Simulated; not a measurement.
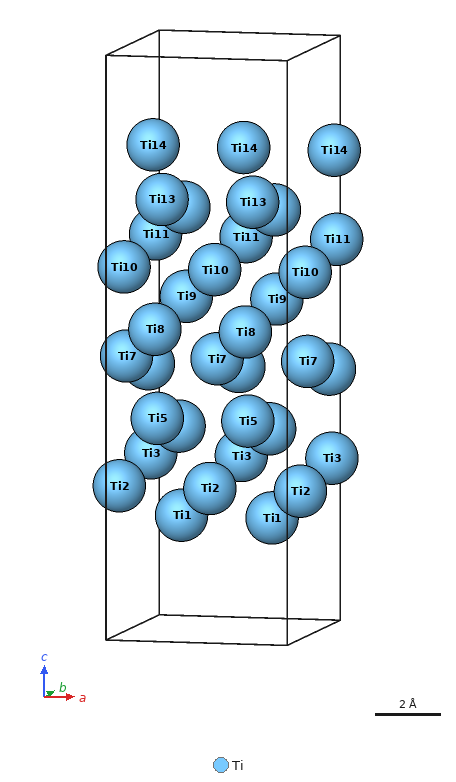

Fig. 1: The structure as given in the input (spheres-only view of the 2 × 1 repeat of the cell, with the vacuum cut short, seen slightly off an axis; atoms are numbered from 1 in the order of the input). An atom can appear more than once, as a periodic image.

**Geometry relaxation, with input and output: Ti (part 1 of 2)**

Ti (slab, 14 atoms in the cell), computed with DFT PBEsol, scalar-relativistic, plane waves, PAW, no spin polarisation.

The structure derives from an entry of the Crystallography Open Database. It belongs to a series of runs on one base structure; here: (1 0 2) slab, atoms relaxed. Figures and captions count atoms from 1; the log counts them from 0 in places.

## Log
```
Engine: dft, x86_64-unknown-linux-gnu
Pseudopotentials: kind: paw
Pseudopotential: Ti, paw, valence charge 12, recommended cutoff 420 eV (normal), Ti.paw
Functional definition: PBEsol
  exchange = pbesol_x
  correlation = pbesol_c
Crystal: 14 atoms, lattice volume = 519.067 Å³
Basis set: ecut = 420 eV, 10125 PW (Γ), exchange–correlation on 40×96×360 points (8 copies of the dense FFT grid, shifted against one another)
Bands: 101, of which v1, the nominal top of the filled ones, is band 84 counted from 1 (83 counted from 0)
Symmetry: 2 space group operations
k-points: 21 of 60 (time reversal used)
Non-local potential: Ti, projectors of the file, l = 0: 3, l = 1: 2, l = 2: 3, l = 3: 1
PAW form: soft (Blöchl's): semilocal exchange-correlation on the pseudo side does not see the compensation charge
PAW frozen core: Ti, regenerated for the run's functional, and the local potential with it (the file was generated under x = pbe(κ = 0.804, μ = 0.2195149727645171), c = pbe(β = 0.06672455060314922))
PAW one-centre angular grid: Ti, 590 points (default); XC on 64 Gauss nodes
Initial density: superposition of atomic densities (neutral atoms: chi_scale 0, normalization atom), corrected by the library's trained network
Initial wavefunctions: pseudopotential atomic-orbital guess
Functional: x = pbesol(κ = 0.804, μ = 0.12345679012345678), c = pbesol(β = 0.046)
SCF iter   1: F=—  HF=-34628.747736 eV  |F-HF|=—  |Δ(HF+E_count)|=         —  Δρ=7.83e-3  dr2=7.68e-1  ethr=1.77e-3  p=-0.000 e·Å  D=-4.96e-12 V/Å  ΔV_dip=0.00 eV  dr2_dipole=2.33e-8  V_vac-E_F(+/−)=3.73/3.73 eV  ⟨swp⟩=9.6  Hψ=10221  notcnv=0
efield: sawtooth ramp at fractional position 0.9800 (placed from the atoms, in the widest stretch of the axis that holds none; the zero of the levels goes with the place), width 0.0400; the density the first Hamiltonian is built on has a dipole p = -0.000 e·Å; the dipole correction subtracts the counter field D = -4.96e-12 V/Å, which shifts the + side's vacuum level by +0.00 eV against the − side's; the planar-averaged density in the ramp window peaks in size at 7.7e-5 e/Å³
preconditioner: auto → LDOS  [metal: Δε(μ)=0.002 eV  Ē_g=2.231 eV  σ=0.100 eV  W_gap=0.01  n_scr=84 (ndim 8)  ℏωp=12.2 eV  f_vac=0.471  D(μ)=20.43/eV (n_scr^D=168)  β→1.0]
SCF iter   2: F=—  HF=-34628.695094 eV  |F-HF|=—  |Δ(HF+E_count)|=   5.26e-2  Δρ=4.66e-3  dr2=1.47e-1  ethr=4.57e-4  p=-0.000 e·Å  D=-1.12e-5 V/Å  ΔV_dip=0.00 eV  dr2_dipole=7.58e-6  V_vac-E_F(+/−)=3.66/3.66 eV  ⟨swp⟩=2.5  Hψ=3415  notcnv=0  defer=88
SCF iter   3: F=—  HF=-34628.677763 eV  |F-HF|=—  |Δ(HF+E_count)|=   1.73e-2  Δρ=1.02e-3  dr2=1.22e-2  ethr=8.75e-5  p=0.000 e·Å  D=9.04e-6 V/Å  ΔV_dip=-0.00 eV  dr2_dipole=4.44e-7  V_vac-E_F(+/−)=3.65/3.65 eV  ⟨swp⟩=2.1  Hψ=2957  notcnv=0  defer=88
SCF iter   4: F=—  HF=-34628.677663 eV  |F-HF|=—  |Δ(HF+E_count)|=   9.98e-5  Δρ=3.41e-4  dr2=9.24e-4  ethr=7.24e-6  p=-0.000 e·Å  D=-6.78e-7 V/Å  ΔV_dip=0.00 eV  dr2_dipole=2.05e-7  V_vac-E_F(+/−)=3.62/3.62 eV  ⟨swp⟩=2.3  Hψ=2625  notcnv=0  defer=88
SCF iter   5: F=—  HF=-34628.677534 eV  |F-HF|=—  |Δ(HF+E_count)|=   1.29e-4  Δρ=1.56e-4  dr2=2.16e-4  ethr=5.50e-7  p=0.000 e·Å  D=1.65e-6 V/Å  ΔV_dip=-0.00 eV  dr2_dipole=2.01e-7  V_vac-E_F(+/−)=3.61/3.61 eV  ⟨swp⟩=3.0  Hψ=3721  notcnv=0  defer=88
SCF iter   6: F=—  HF=-34628.677576 eV  |F-HF|=—  |Δ(HF+E_count)|=   4.20e-5  Δρ=4.57e-5  dr2=1.69e-5  ethr=1.28e-7  p=-0.000 e·Å  D=-2.62e-7 V/Å  ΔV_dip=0.00 eV  dr2_dipole=2.79e-8  V_vac-E_F(+/−)=3.60/3.60 eV  ⟨swp⟩=2.0  Hψ=2615  notcnv=0  defer=88
SCF iter   7: F=-34628.677581 eV  HF=-34628.677582 eV  |F-HF|=3.49e-7  |Δ(HF+E_count)|=   6.12e-6  Δρ=1.70e-5  dr2=2.04e-6  ethr=5.95e-9  p=-0.000 e·Å  D=-1.69e-7 V/Å  ΔV_dip=0.00 eV  dr2_dipole=5.75e-11  V_vac-E_F(+/−)=3.60/3.60 eV  ⟨swp⟩=26.9  Hψ=22183  notcnv=0
SCF 1 converged in 7 iterations: F = -34628.677581 eV  dr2 = 2.04e-6
  greatest PAW one-centre occupation: 0.999 electrons in one spin orbital (limit 2), on the Ti atom at site 10 (counted from 0), in its partial waves of l = 0
relax step   1: F+E_penalty+E_count = -34628.67758142 eV  Δ(F+E_penalty+E_count) = +0.000e0 eV  max|allowed force component| = 8.641e-1 eV/Å  Δτ_max = 0.0000 Å  (7 SCF iters, dr2 threshold 1.00e-5 eV, accepted)
Initial density: handed on by an earlier stage of this run
Initial wavefunctions: those handed on with the density
SCF iter   1: F=—  HF=-34629.192710 eV  |F-HF|=—  |Δ(HF+E_count)|=         —  Δρ=1.62e-2  dr2=6.23e0  ethr=3.10e-3  p=-0.000 e·Å  D=-1.69e-7 V/Å  ΔV_dip=0.00 eV  dr2_dipole=7.25e-11  V_vac-E_F(+/−)=3.63/3.63 eV  ⟨swp⟩=4.9  Hψ=4735  notcnv=0  defer=12
efield: sawtooth ramp at fractional position 0.9800 (handed on by an earlier solve), width 0.0400; the density the first Hamiltonian is built on has a dipole p = -0.000 e·Å; the dipole correction subtracts the counter field D = -1.69e-7 V/Å, which shifts the + side's vacuum level by +0.00 eV against the − side's; the planar-averaged density in the ramp window peaks in size at 4.7e-6 e/Å³
preconditioner: auto → LDOS  [metal: Δε(μ)=0.002 eV  Ē_g=2.264 eV  σ=0.100 eV  W_gap=0.01  n_scr=84 (ndim 8)  ℏωp=12.2 eV  f_vac=0.484  D(μ)=21.15/eV (n_scr^D=168)  β→1.0]
SCF iter   2: F=—  HF=-34628.881291 eV  |F-HF|=—  |Δ(HF+E_count)|=   3.11e-1  Δρ=6.87e-3  dr2=7.07e-1  ethr=3.10e-3  p=-0.000 e·Å  D=-3.76e-6 V/Å  ΔV_dip=0.00 eV  dr2_dipole=5.49e-5  V_vac-E_F(+/−)=3.50/3.50 eV  ⟨swp⟩=2.1  Hψ=3242  notcnv=0  defer=81
SCF iter   3: F=—  HF=-34628.830461 eV  |F-HF|=—  |Δ(HF+E_count)|=   5.08e-2  Δρ=2.53e-3  dr2=1.07e-1  ethr=4.21e-4  p=-0.000 e·Å  D=-2.07e-5 V/Å  ΔV_dip=0.00 eV  dr2_dipole=1.97e-6  V_vac-E_F(+/−)=3.61/3.61 eV  ⟨swp⟩=2.3  Hψ=3674  notcnv=0  defer=81
SCF iter   4: F=—  HF=-34628.816064 eV  |F-HF|=—  |Δ(HF+E_count)|=   1.44e-2  Δρ=7.48e-4  dr2=8.70e-3  ethr=6.36e-5  p=0.000 e·Å  D=1.51e-5 V/Å  ΔV_dip=-0.00 eV  dr2_dipole=3.57e-6  V_vac-E_F(+/−)=3.61/3.61 eV  ⟨swp⟩=2.9  Hψ=4023  notcnv=0  defer=81
SCF iter   5: F=—  HF=-34628.816361 eV  |F-HF|=—  |Δ(HF+E_count)|=   2.97e-4  Δρ=2.18e-4  dr2=3.25e-4  ethr=5.18e-6  p=-0.000 e·Å  D=-3.39e-6 V/Å  ΔV_dip=0.00 eV  dr2_dipole=5.60e-9  V_vac-E_F(+/−)=3.63/3.63 eV  ⟨swp⟩=2.0  Hψ=2354  notcnv=0  defer=81
SCF iter   6: F=—  HF=-34628.816507 eV  |F-HF|=—  |Δ(HF+E_count)|=   1.46e-4  Δρ=9.26e-5  dr2=7.86e-5  ethr=1.94e-7  p=0.000 e·Å  D=5.06e-6 V/Å  ΔV_dip=-0.00 eV  dr2_dipole=6.02e-8  V_vac-E_F(+/−)=3.64/3.64 eV  ⟨swp⟩=2.7  Hψ=3236  notcnv=0  defer=81
SCF iter   7: F=-34628.816531 eV  HF=-34628.816540 eV  |F-HF|=8.97e-6  |Δ(HF+E_count)|=   3.30e-5  Δρ=4.33e-5  dr2=1.87e-5  ethr=2.78e-8  p=-0.000 e·Å  D=-2.90e-6 V/Å  ΔV_dip=0.00 eV  dr2_dipole=4.62e-8  V_vac-E_F(+/−)=3.65/3.65 eV  ⟨swp⟩=26.8  Hψ=23693  notcnv=0
SCF 2 converged in 7 iterations: F = -34628.816531 eV  dr2 = 1.87e-5
relax step   2: F+E_penalty+E_count = -34628.81653149 eV  Δ(F+E_penalty+E_count) = -1.390e-1 eV  max|allowed force component| = 5.244e-1 eV/Å  Δτ_max = 0.1948 Å  (7 SCF iters, dr2 threshold 4.67e-5 eV, accepted)
iter 1 solved again at ethr=2.28e-3 eV; its pass at ethr=3.10e-3 eV (dr2=3.84e0 eV) is discarded
SCF iter   1: F=—  HF=-34628.962801 eV  |F-HF|=—  |Δ(HF+E_count)|=         —  Δρ=8.18e-3  dr2=3.84e0  ethr=2.28e-3  p=-0.000 e·Å  D=-2.90e-6 V/Å  ΔV_dip=0.00 eV  dr2_dipole=6.29e-8  V_vac-E_F(+/−)=3.64/3.64 eV  ⟨swp⟩=1.0  Hψ=6072  notcnv=0  defer=87
efield: sawtooth ramp at fractional position 0.9800 (handed on by an earlier solve), width 0.0400; the density the first Hamiltonian is built on has a dipole p = -0.000 e·Å; the dipole correction subtracts the counter field D = -2.90e-6 V/Å, which shifts the + side's vacuum level by +0.00 eV against the − side's; the planar-averaged density in the ramp window peaks in size at 2.2e-6 e/Å³
preconditioner: auto → LDOS  [metal: Δε(μ)=0.019 eV  Ē_g=2.256 eV  σ=0.100 eV  W_gap=0.10  n_scr=84 (ndim 8)  ℏωp=12.2 eV  f_vac=0.482  D(μ)=20.72/eV (n_scr^D=168)  β→1.0]
SCF iter   2: F=—  HF=-34628.880001 eV  |F-HF|=—  |Δ(HF+E_count)|=   8.28e-2  Δρ=2.26e-3  dr2=4.36e-2  ethr=2.28e-3  p=0.000 e·Å  D=4.85e-6 V/Å  ΔV_dip=-0.00 eV  dr2_dipole=7.29e-7  V_vac-E_F(+/−)=3.66/3.66 eV  ⟨swp⟩=1.9  Hψ=2086  notcnv=0  defer=87
SCF iter   3: F=—  HF=-34628.879807 eV  |F-HF|=—  |Δ(HF+E_count)|=   1.93e-4  Δρ=1.23e-3  dr2=2.07e-2  ethr=2.59e-5  p=0.000 e·Å  D=8.00e-6 V/Å  ΔV_dip=-0.00 eV  dr2_dipole=1.77e-9  V_vac-E_F(+/−)=3.63/3.63 eV  ⟨swp⟩=2.9  Hψ=3971  notcnv=0  defer=85
SCF iter   4: F=—  HF=-34628.877253 eV  |F-HF|=—  |Δ(HF+E_count)|=   2.55e-3  Δρ=4.10e-4  dr2=2.83e-3  ethr=1.23e-5  p=0.000 e·Å  D=3.18e-6 V/Å  ΔV_dip=-0.00 eV  dr2_dipole=4.21e-7  V_vac-E_F(+/−)=3.64/3.64 eV  ⟨swp⟩=2.2  Hψ=2935  notcnv=0  defer=85
SCF iter   5: F=—  HF=-34628.876867 eV  |F-HF|=—  |Δ(HF+E_count)|=   3.86e-4  Δρ=7.89e-5  dr2=1.21e-4  ethr=1.68e-6  p=0.000 e·Å  D=3.83e-6 V/Å  ΔV_dip=-0.00 eV  dr2_dipole=2.91e-10  V_vac-E_F(+/−)=3.64/3.64 eV  ⟨swp⟩=1.9  Hψ=2382  notcnv=0  defer=86
SCF iter   6: F=-34628.876865 eV  HF=-34628.876867 eV  |F-HF|=1.19e-6  |Δ(HF+E_count)|=  6.48e-10  Δρ=2.48e-5  dr2=5.97e-6  ethr=1.02e-8  p=0.000 e·Å  D=2.55e-6 V/Å  ΔV_dip=-0.00 eV  dr2_dipole=1.44e-9  V_vac-E_F(+/−)=3.64/3.64 eV  ⟨swp⟩=22.6  Hψ=21149  notcnv=0
SCF 3 converged in 6 iterations: F = -34628.876865 eV  dr2 = 5.97e-6
relax step   3: F+E_penalty+E_count = -34628.87686546 eV  Δ(F+E_penalty+E_count) = -6.033e-2 eV  max|allowed force component| = 6.442e-2 eV/Å  Δτ_max = 0.0426 Å  (6 SCF iters, dr2 threshold 1.72e-5 eV, accepted)
SCF iter   1: F=—  HF=-34628.880781 eV  |F-HF|=—  |Δ(HF+E_count)|=         —  Δρ=1.44e-3  dr2=1.27e-1  ethr=2.25e-3  p=0.000 e·Å  D=2.55e-6 V/Å  ΔV_dip=-0.00 eV  dr2_dipole=3.27e-8  V_vac-E_F(+/−)=3.64/3.64 eV  ⟨swp⟩=2.0  Hψ=2830  notcnv=0  defer=71
efield: sawtooth ramp at fractional position 0.9800 (handed on by an earlier solve), width 0.0400; the density the first Hamiltonian is built on has a dipole p = 0.000 e·Å; the dipole correction subtracts the counter field D = 2.55e-6 V/Å, which shifts the + side's vacuum level by -0.00 eV against the − side's; the planar-averaged density in the ramp window peaks in size at 1.8e-6 e/Å³
preconditioner: auto → LDOS  [metal: Δε(μ)=0.010 eV  Ē_g=2.241 eV  σ=0.100 eV  W_gap=0.06  n_scr=84 (ndim 8)  ℏωp=12.2 eV  f_vac=0.481  D(μ)=20.59/eV (n_scr^D=168)  β→1.0]
SCF iter   2: F=—  HF=-34628.879443 eV  |F-HF|=—  |Δ(HF+E_count)|=   1.34e-3  Δρ=5.19e-4  dr2=3.27e-3  ethr=7.57e-5  p=0.000 e·Å  D=8.40e-7 V/Å  ΔV_dip=-0.00 eV  dr2_dipole=3.51e-8  V_vac-E_F(+/−)=3.65/3.65 eV  ⟨swp⟩=1.0  Hψ=2457  notcnv=0  defer=80
SCF iter   3: F=—  HF=-34628.879411 eV  |F-HF|=—  |Δ(HF+E_count)|=   3.21e-5  Δρ=3.54e-4  dr2=1.36e-3  ethr=1.94e-6  p=0.000 e·Å  D=2.08e-6 V/Å  ΔV_dip=-0.00 eV  dr2_dipole=8.25e-8  V_vac-E_F(+/−)=3.64/3.64 eV  ⟨swp⟩=3.0  Hψ=3684  notcnv=0  defer=80
SCF iter   4: F=—  HF=-34628.879137 eV  |F-HF|=—  |Δ(HF+E_count)|=   2.73e-4  Δρ=6.16e-5  dr2=3.84e-5  ethr=8.10e-7  p=0.000 e·Å  D=9.13e-7 V/Å  ΔV_dip=-0.00 eV  dr2_dipole=1.14e-11  V_vac-E_F(+/−)=3.64/3.64 eV  ⟨swp⟩=2.0  Hψ=3527  notcnv=0  defer=80
SCF iter   5: F=—  HF=-34628.878902 eV  |F-HF|=—  |Δ(HF+E_count)|=   2.35e-4  Δρ=3.08e-5  dr2=7.27e-6  ethr=2.29e-8  p=0.000 e·Å  D=9.44e-7 V/Å  ΔV_dip=-0.00 eV  dr2_dipole=9.71e-11  V_vac-E_F(+/−)=3.64/3.64 eV  ⟨swp⟩=3.3  Hψ=3724  notcnv=0  defer=80
SCF iter   6: F=—  HF=-34628.878905 eV  |F-HF|=—  |Δ(HF+E_count)|=   2.27e-6  Δρ=1.16e-5  dr2=1.57e-6  ethr=4.33e-9  p=0.000 e·Å  D=6.62e-7 V/Å  ΔV_dip=-0.00 eV  dr2_dipole=2.96e-12  V_vac-E_F(+/−)=3.64/3.64 eV  ⟨swp⟩=2.0  Hψ=2638  notcnv=0  defer=80
SCF iter   7: F=—  HF=-34628.878905 eV  |F-HF|=—  |Δ(HF+E_count)|=   6.11e-7  Δρ=4.76e-6  dr2=2.62e-7  ethr=9.37e-10  p=0.000 e·Å  D=5.85e-7 V/Å  ΔV_dip=-0.00 eV  dr2_dipole=3.06e-11  V_vac-E_F(+/−)=3.64/3.64 eV  ⟨swp⟩=2.1  Hψ=2639  notcnv=0  defer=80
SCF iter   8: F=-34628.878905 eV  HF=-34628.878905 eV  |F-HF|=3.42e-10  |Δ(HF+E_count)|=   6.35e-8  Δρ=1.47e-6  dr2=3.02e-8  ethr=5.95e-11  p=0.000 e·Å  D=4.55e-7 V/Å  ΔV_dip=-0.00 eV  dr2_dipole=1.88e-12  V_vac-E_F(+/−)=3.64/3.64 eV  ⟨swp⟩=19.8  Hψ=16638  notcnv=0
SCF 4 converged in 8 iterations: F = -34628.878905 eV  dr2 = 3.02e-8
relax step   4: F+E_penalty+E_count = -34628.87890519 eV  Δ(F+E_penalty+E_count) = -2.040e-3 eV  max|allowed force component| = 1.873e-2 eV/Å  Δτ_max = 0.0173 Å  (8 SCF iters, accepted)
```

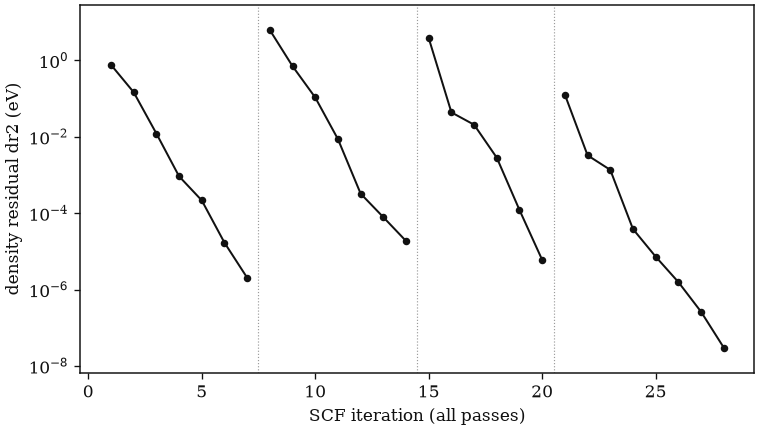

Fig. 2: Convergence of the self-consistent field: density residual dr2 against the SCF iteration. The dotted lines part the SCF passes of the relaxation: geometry steps, rejected trials and re-solves on a re-selected basis. The passes take 7, 7, 6 and 8 iterations.

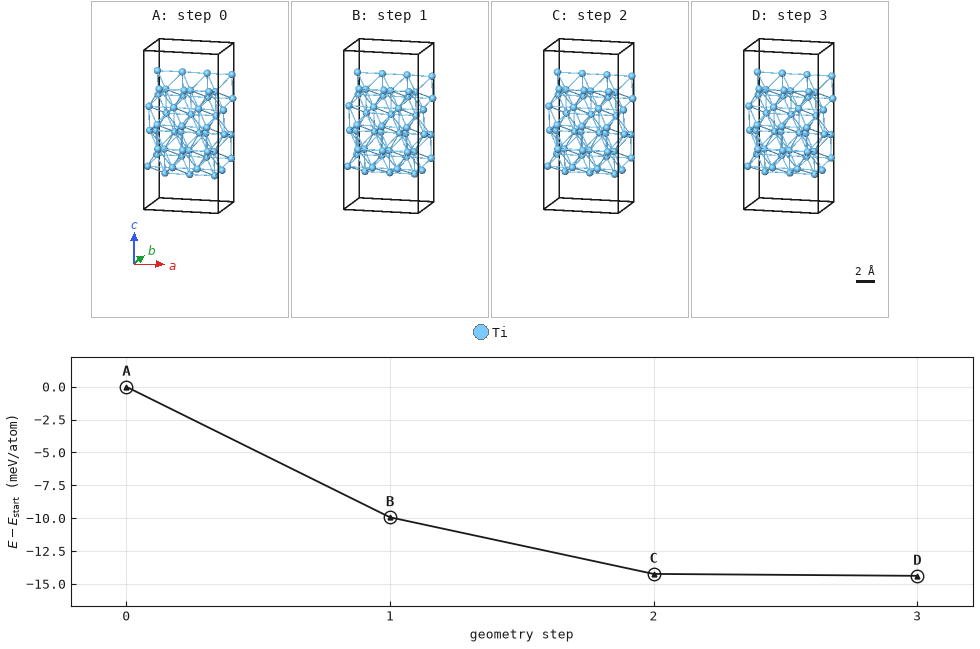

Fig. 3: Frames of the relaxation (ball-and-stick view of the 3 × 1 repeat of the cell, with the vacuum cut short, seen slightly off an axis) above the curves, on which the letters mark them (the first geometry is step 0 here and step 1 in the log).

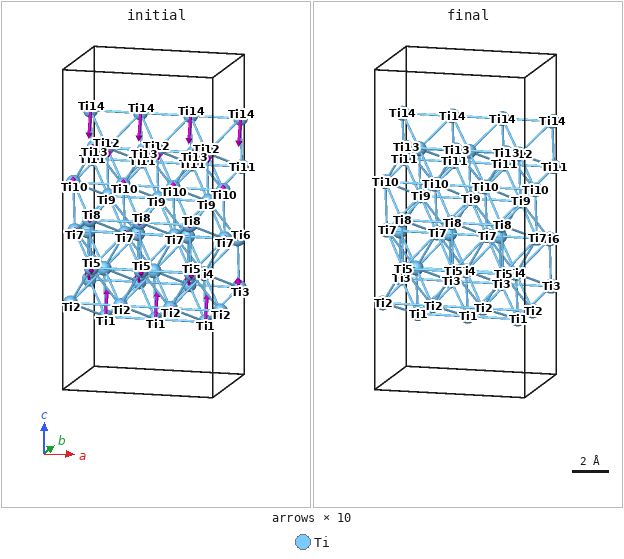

Fig. 4: Before (left) and after (right) the relaxation, at one scale (ball-and-stick view of the 3 × 1 repeat of the cell, with the vacuum cut short, seen slightly off an axis). The pink arrows give the displacements, magnified 10 times. The largest moves, 0.16 Å, are those of Ti1 and Ti14. The lattice vectors keep their values. Distances before and after: Ti11–Ti14 2.841 → 2.701 Å, Ti12–Ti14 2.900 → 2.798 Å, Ti12–Ti13 2.841 → 2.935 Å, Ti3–Ti6 2.841 → 2.773 Å. Over 3 geometry steps the energy falls by 14.4 meV per atom. The largest force component goes from 0.86 to 0.019 eV/Å. (Atoms are counted from 1 in the order of the input.)

```
WARN: The output density's exchange-correlation potential varies sharply where the density is thin. Do not read a vacuum level from v_tot or v_xc, or from such a field of the output density. On a cell that repeats whose density bears no net charge and no dipole along the vacuum's axis use v_es (v_loc + v_h of the components); under efield.dipole_correction with no amplitude use v_es + v_field, which holds any external_charges[].barrier, or the levels of the report's work_function block, which leave it out; under a non-zero efield.amplitude the vacuum is tilted and has no level; on a cell that repeats and bears such a dipole with no correction it is tilted too, and efield.dipole_correction with no amplitude gives each side of its ramp a level where efield: is served; in a cell that repeats whose density bears a net charge (total_charge, or a fill off its count) it is curved and has none; of a slab under crystal.periodic whose density bears no net charge use v_es, which has a level on each side, short of where the two are joined; of another it falls or rises all the way out and has none; of a slab beside external_charges read slab_vacuum_level instead, which it has where they leave it neutral. The grid or the basis barely resolves most such structure, and the values can differ between equally converged runs; as a rule a tighter scf.convergence.dr2_threshold does not remove it. Where the density itself ripples (under the LDA too) a higher basis.ecutwfc lessens it. The files hold the spikes' plane waves up to the density's cutoff. Files: v_tot_of_output_density and the like, and their columns of v_z.tsv (output.write_potential); v_xc_of_output_density and the like, and their columns of v_comp_z.tsv (output.write_potential_components). Measured: with its Gaussian average of σ = 0.25 Å subtracted twice, the exchange-correlation potential is over 0.1 eV at 1148 of the grid points where the equally averaged density (valence and model cores) is under 1e-3 e/Å³, and 0.930 eV at the most among them, at an averaged density of 4.9e-8 e/Å³. The input density's (outcome.potential() and, of a run that writes arrays, v_tot and v_xc) is over 0.1 eV, so measured, at 21 points of its own thin density, 0.159 eV at the most. See output.write_potential in the manual, Limitations
SCF converged after 8 iterations
Free energy (F): -34628.878905 eV
Harris-Foulkes:  -34628.878905 eV  (|F-HF|=3.42e-10)
Internal energy: -34628.775980 eV  (E = F + TS)
E sigma→0 (E₀):  -34628.827443 eV
Entropy (-TS):   -0.102925 eV (-7.352 meV/atom)
Fermi energy:    4.316527 eV
Dipole field:    D = -0.000001 V/Å  (p = -0.000002 e·Å, saw-weighted, corrected)
Work function:   Φ+ = 3.6401 eV   Φ− = 3.6400 eV
Levels:          The Fermi level and band energies are counted from a zero that moves with the ramp; work functions are not
```

Timing: the PBEsol relaxation behind this (14 atoms in its input) took 2.7 min of wall time on 2 threads of Intel Xeon Platinum 8559C (Emerald Rapids), with a peak memory of 1.4 GiB. Command: `dft run input.yaml --threads 2 --pin off --max-ram 5120MiB --backend cpu --events-out ev --progress --plain --runs-dir out`. The host was shared, so the time is rough. The program was a development build.
